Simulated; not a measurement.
# Phonons of ZnO

Zincite (ZnO) in the hexagonal space group P6₃mc, with a = 3.187 Å and c = 5.152 Å. The plot shows phonons computed with LDA by finite displacements in a 3 × 3 × 2 supercell (a plane-wave cutoff of 420 eV and 9 × 9 × 6 k-points for the unit cell), at the computed lattice constants. The density of states is smoothed a little.

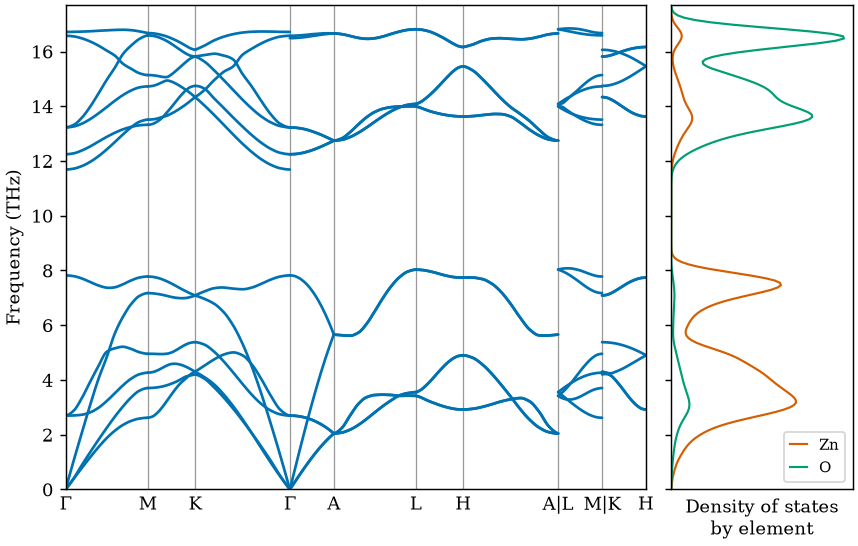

## Questions

1. What is the widest gap in the spectrum on these lines?
2. Which of the acoustic branches coincide along a line from Γ?
3. What is the highest frequency on the path, in THz and in cm⁻¹?
4. How many atoms does the primitive cell hold, judging by the number of branches?

## Answers

1. It runs from 8.08 to 11.69 THz, with six branches below it.
2. Along Γ–A, for example, the two lowest branches coincide: they are the transverse acoustic pair, which reaches 2.04 THz at A.
3. 16.84 THz, which is 562 cm⁻¹.
4. Four: there are 12 branches, three for each atom.

Under the gap Zn carries about 90 % of the kinetic energy, over it O carries about 90 %.

Measured cost: 31 min on 1 × NVIDIA GB200 (shared by up to 2 runs) with 18 threads of Arm Neoverse V2, shared host (finite-displacement phonons and thermal conductivity, LDA, ZnO, 4 atoms in the unit cell, k-mesh 9×9×6, cutoff 420 eV, supercell 3×3×2, third-order supercell 3×3×2, dense mesh 17×17×9).
